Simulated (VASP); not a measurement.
# Which axis? Three views of BiRh

BiRh, hexagonal, space group P6₃/mmc (No. 194), with a = 4.081 Å and c = 5.604 Å. This is the relaxed structure, by LDA in VASP.

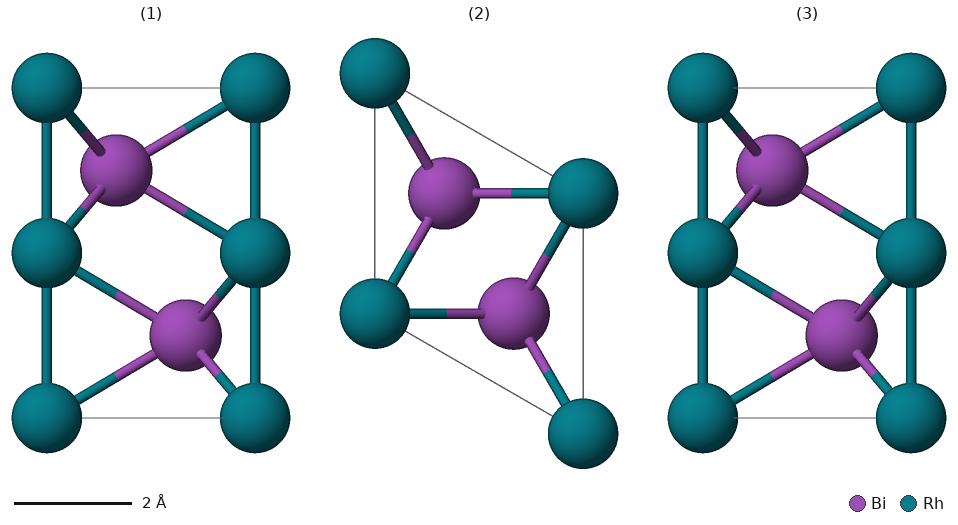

## Exercises

1. Which panel looks down c?

## Answers

1. Panel (2). Down c the outline of a hexagonal cell is a rhombus with angles of 60° and 120°, 4.08 Å on a side. The other two show rectangles of 3.53 by 5.60 Å, since a and b make an angle of 120° and so one of them is seen foreshortened.

Atoms that lie behind one another merge in such a view: the 14 balls drawn show at 8 places down a, 8 places down b and 6 places down c.

Cost of the run (VASP, cell relaxation, LDA, BiRh, 4 atoms, k-mesh 12×12×6, cutoff 450 eV): 2.3 min of wall time on 8 MPI ranks of Intel Xeon Platinum 8488C (Sapphire Rapids), shared host.
